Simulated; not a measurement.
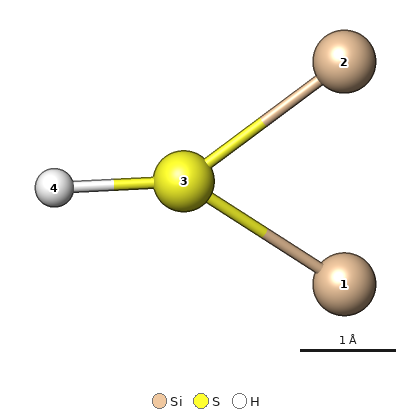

The input geometry (ball-and-stick view, seen at a tilt; atoms are numbered from 1 in the order of the input). Bond lengths as drawn: H–S 1.37 Å and S–Si 2.14 Å.

**Single-point calculation of Si2HS (charge +1)**

- system: Si2HS, charge +1
- method: RHF-CCSD(T), frozen core/def2-TZVPP

The geometry is a minimum found at another level. The geometry comes from this level: PBE0-D4/def2-TZVP.

The input
```yaml
crystal:
  periodic: [false, false, false]
  atoms:
    - {symbol: Si, position_ang: [-1.358347, 1.093948, -0.248012]}
    - {symbol: Si, position_ang: [-0.821778, -0.973430, 1.216688]}
    - {symbol: S, position_ang: [0.465358, -0.024802, -0.205392]}
    - {symbol: H, position_ang: [1.714766, -0.095716, -0.763293]}
basis:
  gaussian: {orbitals: def2-TZVPP}
total_charge: 1
correlation: {method: ccsd_t}
```

Launch command:
```bash
dft run in.yaml --threads 2 --pin off --events-out ev --progress --plain --max-ram 4352MiB
```

The program's output
```
Functional definition: HF
  name "HF"
  cite "Fock, Z. Phys. 61, 126 (1930) doi:10.1007/BF01340294"
  parent pbe
  exchange = exact_x
  correlation = 0
818 factors; integrals over basis functions are off by at most 9.7e-4 eV
mean field evaluation 1: about -26547.3671 eV, gradient 2.3e1 eV
mean field evaluation 2: about -26547.7292 eV, gradient 2.3e1 eV
mean field evaluation 4: about -26549.4273 eV, gradient 2.5e0 eV
mean field evaluation 8: about -26549.4830 eV, gradient 3.1e-1 eV
mean field evaluation 16: about -26549.4844 eV, gradient 2.3e-6 eV
mean field evaluation 32: about -26541.4596 eV, gradient 8.2e0 eV
mean field -26549.48436520 eV, -975.6755545344 hartree, gradient 2.3e-6 eV, S^2 0.000000; 0 other end points of the search recorded, 0 dependent functions left out; unrestricted orbitals would lower it
15 core orbitals not correlated: weight in the atoms' cores, before any rotation towards them, 1.000 or more for the frozen orbitals, at most 0.000 for the correlated occupied ones
reference -26549.48436520 eV, -975.6755545344 hartree; 7, 7 occupied and 118, 118 virtual orbitals, 818 factors
second order -9.64595625 eV of doubles, -0.00000000 eV of singles
cycle   1  -10.22625008 eV  change   -5.8e-1 eV  update   1.0e-1
cycle   2  -10.61051504 eV  change   -3.8e-1 eV  update   3.7e-2
cycle   3  -10.69643990 eV  change   -8.6e-2 eV  update   1.9e-2
cycle   4  -10.69096680 eV  change    5.5e-3 eV  update   5.2e-3
cycle   5  -10.69082147 eV  change    1.5e-4 eV  update   2.1e-3
cycle   6  -10.69050037 eV  change    3.2e-4 eV  update   7.4e-4
cycle   7  -10.69028197 eV  change    2.2e-4 eV  update   2.5e-4
cycle   8  -10.69035361 eV  change   -7.2e-5 eV  update   1.0e-4
cycle   9  -10.69033119 eV  change    2.2e-5 eV  update   3.7e-5
cycle  10  -10.69031211 eV  change    1.9e-5 eV  update   1.5e-5
cycle  11  -10.69032108 eV  change   -9.0e-6 eV  update   6.2e-6
```

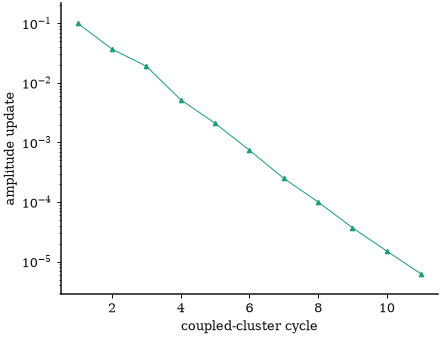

Convergence of the coupled-cluster equations: amplitude update against the coupled-cluster cycle. The residual falls at every step.

```
perturbative correction -0.65028157 eV, -0.0238974069 hartree
Total energy: -26560.82496785 eV, -976.0923139948 hartree
```

Summary

| quantity | value |
| --- | --- |
| outcome | converged |
| total energy | −26560.8250 eV |
| mean-field energy | −26549.4844 eV |
| CCSD correlation | −10.6903 eV |
| (T) correction | −0.6503 eV |
| T1 diagnostic | 0.020 |
| SCF solution under orbital rotations | stable within restricted orbitals |
| hardware | 2 threads of AMD EPYC, 31 GiB of memory available, shared host |
| wall time | 2.5 s (CPU time 4.8 s) |
| peak memory | 0.66 GiB |
